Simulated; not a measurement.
# Band structure of KSnSb

KSnSb, hexagonal, space group P6₃mc (No. 186), a = 4.350 Å and c = 13.141 Å. These bands were calculated with the LDA functional (a plane-wave cutoff of 420 eV and 6 × 6 × 2 k-points). Dots are the computed points. Zero is the top of the valence band.

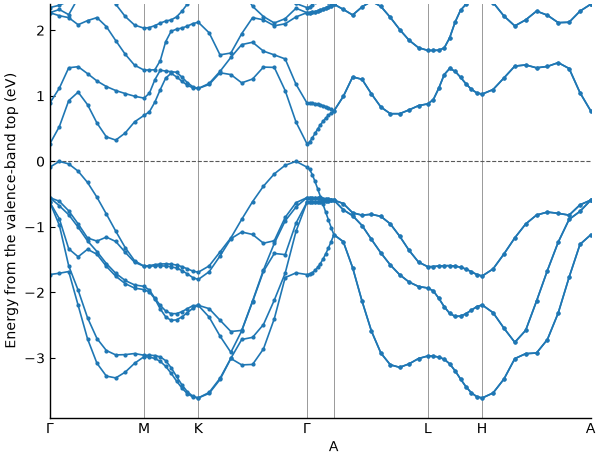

**Where on the path does the valence band peak?** Between Γ and K (about 10 % of the way from Γ). Another maximum, between Γ and M (about 10 % of the way from Γ), lies only 1 meV lower.

**Where does the lowest empty state lie?** At Γ.

**Is the gap on this path direct, and how large is it?** Indirect, 0.27 eV; the smallest vertical gap is 0.36 eV.

The run leaves out spin–orbit coupling, which for Sb and Sn splits and shifts bands noticeably.

Run time: 29 s on 1 × NVIDIA H100 80GB HBM3 (shared by up to 6 runs) with 2 threads of AMD EPYC 7R13 (Zen 3), shared host (SCF and bands, LDA, KSnSb, 6 atoms, k-mesh 6×6×2, cutoff 420 eV).
